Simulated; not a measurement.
# InH− (doublet): r2SCAN, PBE0 over a scan of the distance In1–H2, def2-SVPD

How well do these functionals follow the top wave-function level for InH− (doublet) over a scan of the distance In1–H2?

The runs use an electronic-structure code, Gaussian basis; def2-SVPD, all electrons in the functionals.

The runs, in order: r2SCAN, PBE0, at 1.500 Å; 1.685 Å; 1.894 Å; 2.036 Å; 2.356 Å; 2.666 Å; 3.085 Å; 3.587 Å; 4.120 Å; 5.112 Å; 6.287 Å.

18 further runs of the same task are left out: 1 for a known fault of the program, 12 that didn't finish, 5 set aside as unsound or not needed.

## (1) The system

The geometry derives from a PBE0/def2-TZVPD stationary point (not a proven minimum). One bond is set to the value named and the two fragments are kept rigid. No spin-orbit coupling is included. Elements past krypton take def2 core potentials.

2 atoms, charge -1, spin multiplicity 2.

Atoms are counted from 1 here; the program's logs count them from 0.

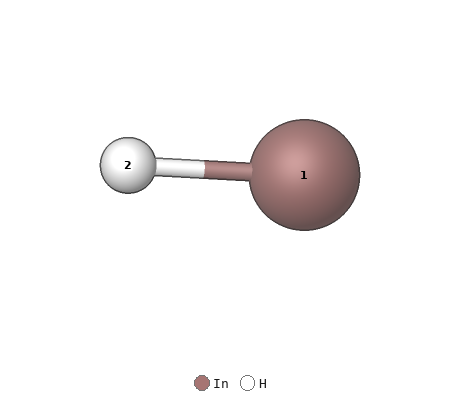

The structure; indium brown, hydrogen white; atoms are numbered from 1 in the order of the file.

No dispersion term is added.

The geometry shown and the zero of energy belong to the point 1.894 Å. The yardstick, FCI, and other wave-function levels (R restricted, U unrestricted, valence and pair active spaces) come from earlier runs.

## (2) r2SCAN, 1.500 Å

The input, in.yaml:

```yaml
crystal:
  periodic: [false, false, false]
  atoms:
    - {symbol: In, position_ang: [0.000000, 0.000000, 0.000000]}
    - {symbol: H, position_ang: [0.000000, 0.000000, 1.500000]}
basis:
  gaussian: {orbitals: def2-SVPD}
total_charge: -1
magnetization: {spin_polarized: true, initial_magnetization: 1}
hamiltonian: {xc: {name: r2SCAN}}
output: {forces: true}
```

Run with:

```console
dft run in.yaml --threads 1 --pin off --events-out ev --progress --plain --max-ram 2393MiB
```

Output:

```text
Functional definition: r2SCAN
  name "r2SCAN"
  cite "Furness, Kaplan, Ning, Perdew & Sun, J. Phys. Chem. Lett. 11, 8208 (2020) doi:10.1021/acs.jpclett.0c02405"
  cite "Furness, Kaplan, Ning, Perdew & Sun, J. Phys. Chem. Lett. 11, 9248 (2020) doi:10.1021/acs.jpclett.0c03077"
  parent r2scan
  parameter k0 = 0.174
  parameter k1 = 0.065
  parameter a1 = 4.9479
  exchange = r2scan_x(k0 = k0, k1 = k1, a1 = a1)
  correlation = r2scan_c
417 factors; their error is unknown
mean field evaluation 1: about -5189.9163 eV, gradient 1.2e1 eV
mean field evaluation 2: about -5190.0889 eV, gradient 1.0e1 eV
mean field evaluation 4: about -5190.5451 eV, gradient 1.3e-1 eV
mean field evaluation 8: about -5190.5390 eV, gradient 1.9e-2 eV
mean field evaluation 16: about -5190.5390 eV, gradient 4.1e-5 eV
mean field evaluation 32: about -5187.9192 eV, gradient 4.2e0 eV
mean field -5190.53903838 eV, -190.7487913866 hartree, gradient 1.5e-5 eV, S^2 0.757247; 2 other end points of the search recorded, 0 dependent functions left out
the calculation of the forces begins
reference -5190.53906439 eV, -190.7487923427 hartree; 12, 11 occupied and 28, 29 virtual orbitals, 417 factors
Total energy: -5190.53906439 eV, -190.7487923427 hartree
Atom 0 at     0.000000     0.000000     0.000000 Å, force    -0.000000    -0.000000    -5.625280 eV/Å
Atom 1 at     0.000000     0.000000     1.500000 Å, force     0.000000     0.000000     5.625280 eV/Å
Dipole moment:    -0.000000     0.000000     0.197826 e Å
```

Wall time 3.2 s (1 thread of Arm Neoverse V2, shared host).

From the report: ⟨S²⟩ of the determinant 0.757 (pure doublet: 0.75).

## (3) r2SCAN, 1.685 Å

in.yaml: that of step 2 with these lines changed.

```diff
@@ -4,3 +4,3 @@
     - {symbol: In, position_ang: [0.000000, 0.000000, 0.000000]}
-    - {symbol: H, position_ang: [0.000000, 0.000000, 1.500000]}
+    - {symbol: H, position_ang: [0.000000, 0.000000, 1.685000]}
 basis:
```

Launched as before.

Output, cut to the lines that bear on the results:

```text
Functional definition: r2SCAN
  name "r2SCAN"
  cite "Furness, Kaplan, Ning, Perdew & Sun, J. Phys. Chem. Lett. 11, 8208 (2020) doi:10.1021/acs.jpclett.0c02405"
  cite "Furness, Kaplan, Ning, Perdew & Sun, J. Phys. Chem. Lett. 11, 9248 (2020) doi:10.1021/acs.jpclett.0c03077"
  parent r2scan
[...]
417 factors; their error is unknown
[...]
mean field -5191.20076839 eV, -190.7731095161 hartree, gradient 1.8e-5 eV, S^2 0.757160; 4 other end points of the search recorded, 0 dependent functions left out
[...]
reference -5191.20079052 eV, -190.7731103293 hartree; 12, 11 occupied and 28, 29 virtual orbitals, 417 factors
Total energy: -5191.20079052 eV, -190.7731103293 hartree
Atom 0 at     0.000000     0.000000     0.000000 Å, force    -0.000000    -0.000000    -1.965174 eV/Å
Atom 1 at     0.000000     0.000000     1.685000 Å, force     0.000000     0.000000     1.965174 eV/Å
Dipole moment:     0.000000    -0.000000     0.009348 e Å
```

Wall time 3.2 s (1 thread of Arm Neoverse V2, shared host).

From the report: ⟨S²⟩ of the determinant 0.757 (pure doublet: 0.75).

## (4) r2SCAN, 1.894 Å

in.yaml: that of step 3 with these lines changed.

```diff
@@ -4,3 +4,3 @@
     - {symbol: In, position_ang: [0.000000, 0.000000, 0.000000]}
-    - {symbol: H, position_ang: [0.000000, 0.000000, 1.685000]}
+    - {symbol: H, position_ang: [0.000000, 0.000000, 1.893800]}
 basis:
```

The command is unchanged.

Output, cut to the lines that bear on the results:

```text
Functional definition: r2SCAN
  name "r2SCAN"
  cite "Furness, Kaplan, Ning, Perdew & Sun, J. Phys. Chem. Lett. 11, 8208 (2020) doi:10.1021/acs.jpclett.0c02405"
  cite "Furness, Kaplan, Ning, Perdew & Sun, J. Phys. Chem. Lett. 11, 9248 (2020) doi:10.1021/acs.jpclett.0c03077"
  parent r2scan
[...]
417 factors; their error is unknown
[...]
mean field -5191.38339115 eV, -190.7798207788 hartree, gradient 3.5e-5 eV, S^2 0.757144; 2 other end points of the search recorded, 0 dependent functions left out
[...]
reference -5191.38341005 eV, -190.7798214731 hartree; 12, 11 occupied and 28, 29 virtual orbitals, 417 factors
Total energy: -5191.38341005 eV, -190.7798214731 hartree
Atom 0 at     0.000000     0.000000     0.000000 Å, force     0.000000    -0.000000    -0.047244 eV/Å
Atom 1 at     0.000000     0.000000     1.893800 Å, force    -0.000000     0.000000     0.047244 eV/Å
Dipole moment:     0.000000     0.000000    -0.213955 e Å
```

It took 2.8 s on 1 thread of Arm Neoverse V2, shared host.

From the report: ⟨S²⟩ of the determinant 0.757 (pure doublet: 0.75).

## (5) r2SCAN, 2.036 Å

The input, in.yaml:

```yaml
crystal:
  periodic: [false, false, false]
  atoms:
    - {symbol: In, position_ang: [0.000000, 0.000000, 0.000000]}
    - {symbol: H, position_ang: [0.000000, 0.000000, 2.036000]}
basis:
  gaussian: {orbitals: def2-SVPD}
total_charge: -1
magnetization: {spin_polarized: true, initial_magnetization: 1}
hamiltonian: {xc: {name: r2SCAN}}
```

Same command.

Output:

```text
Functional definition: r2SCAN
  name "r2SCAN"
  cite "Furness, Kaplan, Ning, Perdew & Sun, J. Phys. Chem. Lett. 11, 8208 (2020) doi:10.1021/acs.jpclett.0c02405"
  cite "Furness, Kaplan, Ning, Perdew & Sun, J. Phys. Chem. Lett. 11, 9248 (2020) doi:10.1021/acs.jpclett.0c03077"
  parent r2scan
  parameter k0 = 0.174
  parameter k1 = 0.065
  parameter a1 = 4.9479
  exchange = r2scan_x(k0 = k0, k1 = k1, a1 = a1)
  correlation = r2scan_c
417 factors; their error is unknown
mean field evaluation 1: about -5190.7540 eV, gradient 1.0e1 eV
mean field evaluation 2: about -5190.8319 eV, gradient 9.7e0 eV
mean field evaluation 4: about -5191.3424 eV, gradient 4.2e-1 eV
mean field evaluation 8: about -5191.3412 eV, gradient 7.9e-3 eV
mean field evaluation 16: about -5189.8461 eV, gradient 3.2e0 eV
mean field evaluation 32: about -5191.3412 eV, gradient 5.1e-5 eV
mean field -5191.34121410 eV, -190.7782708008 hartree, gradient 5.1e-5 eV, S^2 0.757235; 4 other end points of the search recorded, 0 dependent functions left out
reference -5191.34123181 eV, -190.7782714514 hartree; 12, 11 occupied and 28, 29 virtual orbitals, 417 factors
Total energy: -5191.34123181 eV, -190.7782714514 hartree
```

Wall time 2.6 s (1 thread of Arm Neoverse V2, shared host).

From the report: ⟨S²⟩ of the determinant 0.757 (pure doublet: 0.75).

From 1.894 Å: +0.042 eV.

## (6) r2SCAN, 2.356 Å

The input, in.yaml:

```yaml
crystal:
  periodic: [false, false, false]
  atoms:
    - {symbol: In, position_ang: [0.000000, 0.000000, 0.000000]}
    - {symbol: H, position_ang: [0.000000, 0.000000, 2.356000]}
basis:
  gaussian: {orbitals: def2-SVPD}
total_charge: -1
magnetization: {spin_polarized: true, initial_magnetization: 1}
hamiltonian: {xc: {name: r2SCAN}}
output: {forces: true}
```

Same command.

Output, cut to the lines that bear on the results:

```text
Functional definition: r2SCAN
  name "r2SCAN"
  cite "Furness, Kaplan, Ning, Perdew & Sun, J. Phys. Chem. Lett. 11, 8208 (2020) doi:10.1021/acs.jpclett.0c02405"
  cite "Furness, Kaplan, Ning, Perdew & Sun, J. Phys. Chem. Lett. 11, 9248 (2020) doi:10.1021/acs.jpclett.0c03077"
  parent r2scan
[...]
417 factors; their error is unknown
[...]
mean field -5191.05474176 eV, -190.7677431365 hartree, gradient 3.8e-5 eV, S^2 0.758008; 2 other end points of the search recorded, 0 dependent functions left out
[...]
reference -5191.05475926 eV, -190.7677437794 hartree; 12, 11 occupied and 28, 29 virtual orbitals, 417 factors
Total energy: -5191.05475926 eV, -190.7677437794 hartree
Atom 0 at     0.000000     0.000000     0.000000 Å, force    -0.000000     0.000000     1.073672 eV/Å
Atom 1 at     0.000000     0.000000     2.356000 Å, force     0.000000    -0.000000    -1.073672 eV/Å
Dipole moment:    -0.000000    -0.000000    -0.713805 e Å
```

Wall time 2.9 s (1 thread of Arm Neoverse V2, shared host).

From the report: ⟨S²⟩ of the determinant 0.758 (pure doublet: 0.75).

From 1.894 Å: +0.329 eV.

## (7) r2SCAN, 2.666 Å

The input, in.yaml:

```yaml
crystal:
  periodic: [false, false, false]
  atoms:
    - {symbol: In, position_ang: [0.000000, 0.000000, 0.000000]}
    - {symbol: H, position_ang: [0.000000, 0.000000, 2.666000]}
basis:
  gaussian: {orbitals: def2-SVPD}
total_charge: -1
magnetization: {spin_polarized: true, initial_magnetization: 1}
hamiltonian: {xc: {name: r2SCAN}}
```

Same command.

Output, cut to the lines that bear on the results:

```text
Functional definition: r2SCAN
  name "r2SCAN"
  cite "Furness, Kaplan, Ning, Perdew & Sun, J. Phys. Chem. Lett. 11, 8208 (2020) doi:10.1021/acs.jpclett.0c02405"
  cite "Furness, Kaplan, Ning, Perdew & Sun, J. Phys. Chem. Lett. 11, 9248 (2020) doi:10.1021/acs.jpclett.0c03077"
  parent r2scan
[...]
417 factors; their error is unknown
[...]
mean field -5190.71498032 eV, -190.7552571340 hartree, gradient 4.1e-5 eV, S^2 0.760907; 15 other end points of the search recorded, 0 dependent functions left out
reference -5190.71499942 eV, -190.7552578356 hartree; 12, 11 occupied and 28, 29 virtual orbitals, 417 factors
Total energy: -5190.71499942 eV, -190.7552578356 hartree
```

It took 8.5 s on 1 thread of Arm Neoverse V2, shared host.

From the report: ⟨S²⟩ of the determinant 0.761 (pure doublet: 0.75).

From 1.894 Å: +0.668 eV.

## (8) r2SCAN, 3.085 Å

in.yaml: that of step 7 with these lines changed.

```diff
@@ -4,3 +4,3 @@
     - {symbol: In, position_ang: [0.000000, 0.000000, 0.000000]}
-    - {symbol: H, position_ang: [0.000000, 0.000000, 2.666000]}
+    - {symbol: H, position_ang: [0.000000, 0.000000, 3.085000]}
 basis:
```

Same command.

Output, cut to the lines that bear on the results:

```text
Functional definition: r2SCAN
  name "r2SCAN"
  cite "Furness, Kaplan, Ning, Perdew & Sun, J. Phys. Chem. Lett. 11, 8208 (2020) doi:10.1021/acs.jpclett.0c02405"
  cite "Furness, Kaplan, Ning, Perdew & Sun, J. Phys. Chem. Lett. 11, 9248 (2020) doi:10.1021/acs.jpclett.0c03077"
  parent r2scan
[...]
417 factors; their error is unknown
[...]
mean field -5190.30075311 eV, -190.7400345644 hartree, gradient 2.4e-5 eV, S^2 0.798729; 16 other end points of the search recorded, 0 dependent functions left out
reference -5190.30077603 eV, -190.7400354070 hartree; 12, 11 occupied and 28, 29 virtual orbitals, 417 factors
Total energy: -5190.30077603 eV, -190.7400354070 hartree
```

It took 9.5 s on 1 thread of Arm Neoverse V2, shared host.

From the report: ⟨S²⟩ of the determinant 0.799 (pure doublet: 0.75).

From 1.894 Å: +1.083 eV.

## (9) r2SCAN, 3.587 Å

The input, in.yaml:

```yaml
crystal:
  periodic: [false, false, false]
  atoms:
    - {symbol: In, position_ang: [0.000000, 0.000000, 0.000000]}
    - {symbol: H, position_ang: [0.000000, 0.000000, 3.587000]}
basis:
  gaussian: {orbitals: def2-SVPD}
total_charge: -1
magnetization: {spin_polarized: true, initial_magnetization: 1}
hamiltonian: {xc: {name: r2SCAN}}
output: {forces: true}
```

Launched as before.

Output, cut to the lines that bear on the results:

```text
Functional definition: r2SCAN
  name "r2SCAN"
  cite "Furness, Kaplan, Ning, Perdew & Sun, J. Phys. Chem. Lett. 11, 8208 (2020) doi:10.1021/acs.jpclett.0c02405"
  cite "Furness, Kaplan, Ning, Perdew & Sun, J. Phys. Chem. Lett. 11, 9248 (2020) doi:10.1021/acs.jpclett.0c03077"
  parent r2scan
[...]
417 factors; their error is unknown
[...]
mean field -5189.95435474 eV, -190.7273046591 hartree, gradient 6.7e-6 eV, S^2 1.011311; 14 other end points of the search recorded, 0 dependent functions left out
[...]
reference -5189.95437886 eV, -190.7273055456 hartree; 12, 11 occupied and 28, 29 virtual orbitals, 417 factors
Total energy: -5189.95437886 eV, -190.7273055456 hartree
Atom 0 at     0.000000     0.000000     0.000000 Å, force     0.000000     0.000000     0.524548 eV/Å
Atom 1 at     0.000000     0.000000     3.587000 Å, force    -0.000000    -0.000000    -0.524548 eV/Å
Dipole moment:    -0.000000     0.000000    -1.614793 e Å
```

Wall time 11 s (1 thread of Arm Neoverse V2, shared host).

From the report: ⟨S²⟩ of the determinant 1.011 (pure doublet: 0.75).

From 1.894 Å: +1.429 eV.

## (10) r2SCAN, 4.120 Å

The input, in.yaml:

```yaml
crystal:
  periodic: [false, false, false]
  atoms:
    - {symbol: In, position_ang: [0.000000, 0.000000, 0.000000]}
    - {symbol: H, position_ang: [0.000000, 0.000000, 4.120000]}
basis:
  gaussian: {orbitals: def2-SVPD}
total_charge: -1
magnetization: {spin_polarized: true, initial_magnetization: 1}
hamiltonian: {xc: {name: r2SCAN}}
```

The command is unchanged.

Output, cut to the lines that bear on the results:

```text
Functional definition: r2SCAN
  name "r2SCAN"
  cite "Furness, Kaplan, Ning, Perdew & Sun, J. Phys. Chem. Lett. 11, 8208 (2020) doi:10.1021/acs.jpclett.0c02405"
  cite "Furness, Kaplan, Ning, Perdew & Sun, J. Phys. Chem. Lett. 11, 9248 (2020) doi:10.1021/acs.jpclett.0c03077"
  parent r2scan
[...]
417 factors; their error is unknown
[...]
mean field -5189.73902039 eV, -190.7193912680 hartree, gradient 6.2e-6 eV, S^2 1.161451; 13 other end points of the search recorded, 0 dependent functions left out
reference -5189.73904360 eV, -190.7193921207 hartree; 12, 11 occupied and 28, 29 virtual orbitals, 417 factors
Total energy: -5189.73904360 eV, -190.7193921207 hartree
```

It took 11 s on 1 thread of Arm Neoverse V2, shared host.

From the report: ⟨S²⟩ of the determinant 1.161 (pure doublet: 0.75).

From 1.894 Å: +1.644 eV.

## (11) r2SCAN, 5.112 Å

The input, in.yaml:

```yaml
crystal:
  periodic: [false, false, false]
  atoms:
    - {symbol: In, position_ang: [0.000000, 0.000000, 0.000000]}
    - {symbol: H, position_ang: [0.000000, 0.000000, 5.112000]}
basis:
  gaussian: {orbitals: def2-SVPD}
total_charge: -1
magnetization: {spin_polarized: true, initial_magnetization: 1}
hamiltonian: {xc: {name: r2SCAN}}
output: {forces: true}
```

Launched as before.

Output, cut to the lines that bear on the results:

```text
Functional definition: r2SCAN
  name "r2SCAN"
  cite "Furness, Kaplan, Ning, Perdew & Sun, J. Phys. Chem. Lett. 11, 8208 (2020) doi:10.1021/acs.jpclett.0c02405"
  cite "Furness, Kaplan, Ning, Perdew & Sun, J. Phys. Chem. Lett. 11, 9248 (2020) doi:10.1021/acs.jpclett.0c03077"
  parent r2scan
[...]
417 factors; their error is unknown
[...]
mean field -5189.55096380 eV, -190.7124803156 hartree, gradient 7.6e-7 eV, S^2 1.278358; 20 other end points of the search recorded, 0 dependent functions left out
[...]
reference -5189.55098460 eV, -190.7124810801 hartree; 12, 11 occupied and 28, 29 virtual orbitals, 417 factors
Total energy: -5189.55098460 eV, -190.7124810801 hartree
Atom 0 at     0.000000     0.000000     0.000000 Å, force    -0.000000    -0.000000     0.103849 eV/Å
Atom 1 at     0.000000     0.000000     5.112000 Å, force     0.000000     0.000000    -0.103849 eV/Å
Dipole moment:    -0.000000     0.000000    -2.089541 e Å
```

It took 20 s on 1 thread of Arm Neoverse V2, shared host.

From the report: ⟨S²⟩ of the determinant 1.278 (pure doublet: 0.75). The determinant is far from a pure spin state, so its energy mixes those of several spin states (harmless only where they are near-degenerate, as at dissociation).

From 1.894 Å: +1.832 eV.

## (12) r2SCAN, 6.287 Å

in.yaml: that of step 11 with these lines changed.

```diff
@@ -4,3 +4,3 @@
     - {symbol: In, position_ang: [0.000000, 0.000000, 0.000000]}
-    - {symbol: H, position_ang: [0.000000, 0.000000, 5.112000]}
+    - {symbol: H, position_ang: [0.000000, 0.000000, 6.287000]}
 basis:
```

Same command.

Output, cut to the lines that bear on the results:

```text
Functional definition: r2SCAN
  name "r2SCAN"
  cite "Furness, Kaplan, Ning, Perdew & Sun, J. Phys. Chem. Lett. 11, 8208 (2020) doi:10.1021/acs.jpclett.0c02405"
  cite "Furness, Kaplan, Ning, Perdew & Sun, J. Phys. Chem. Lett. 11, 9248 (2020) doi:10.1021/acs.jpclett.0c03077"
  parent r2scan
[...]
417 factors; their error is unknown
[...]
mean field -5189.50010594 eV, -190.7106113237 hartree, gradient 4.6e-7 eV, S^2 1.318748; 23 other end points of the search recorded, 0 dependent functions left out
[...]
reference -5189.50012512 eV, -190.7106120288 hartree; 12, 11 occupied and 28, 29 virtual orbitals, 417 factors
Total energy: -5189.50012512 eV, -190.7106120288 hartree
Atom 0 at     0.000000     0.000000     0.000000 Å, force    -0.000000     0.000000    -0.010141 eV/Å
Atom 1 at     0.000000     0.000000     6.287000 Å, force     0.000000    -0.000000     0.010141 eV/Å
Dipole moment:    -0.002488     0.000000    -2.510091 e Å
```

Wall time 29 s (1 thread of Arm Neoverse V2, shared host).

From the report: ⟨S²⟩ of the determinant 1.319 (pure doublet: 0.75). The determinant is far from a pure spin state, so its energy mixes those of several spin states (harmless only where they are near-degenerate, as at dissociation).

From 1.894 Å: +1.883 eV.

## (13) PBE0, 1.500 Å

The input, in.yaml:

```yaml
crystal:
  periodic: [false, false, false]
  atoms:
    - {symbol: In, position_ang: [0.000000, 0.000000, 0.000000]}
    - {symbol: H, position_ang: [0.000000, 0.000000, 1.500000]}
basis:
  gaussian: {orbitals: def2-SVPD}
total_charge: -1
magnetization: {spin_polarized: true, initial_magnetization: 1}
hamiltonian: {xc: {name: PBE0}}
output: {forces: true, orbitals: {seedname: orbitals}}
```

Same command.

Output, cut to the lines that bear on the results:

```text
Functional definition: PBE0
  name "PBE0"
  cite "Adamo & Barone, J. Chem. Phys. 110, 6158 (1999) doi:10.1063/1.478522"
  cite "Perdew, Burke & Ernzerhof, Phys. Rev. Lett. 77, 3865 (1996) doi:10.1103/PhysRevLett.77.3865"
  parent pbe
[...]
505 factors; integrals over basis functions are off by at most 3.1e-4 eV
[...]
mean field -5188.58843737 eV, -190.6771081217 hartree, gradient 1.5e-5 eV, S^2 0.755257; 3 other end points of the search recorded, 0 dependent functions left out
[...]
reference -5188.58846216 eV, -190.6771090328 hartree; 12, 11 occupied and 28, 29 virtual orbitals, 505 factors
Total energy: -5188.58846216 eV, -190.6771090328 hartree
Atom 0 at     0.000000     0.000000     0.000000 Å, force     0.000000     0.000000    -5.691790 eV/Å
Atom 1 at     0.000000     0.000000     1.500000 Å, force    -0.000000    -0.000000     5.691790 eV/Å
Dipole moment:    -0.000000     0.000000     0.210504 e Å
```

It took 1.6 s on 1 thread of Arm Neoverse V2, shared host.

From the report: ⟨S²⟩ of the determinant 0.755 (pure doublet: 0.75).

[end of part 1 of 2]
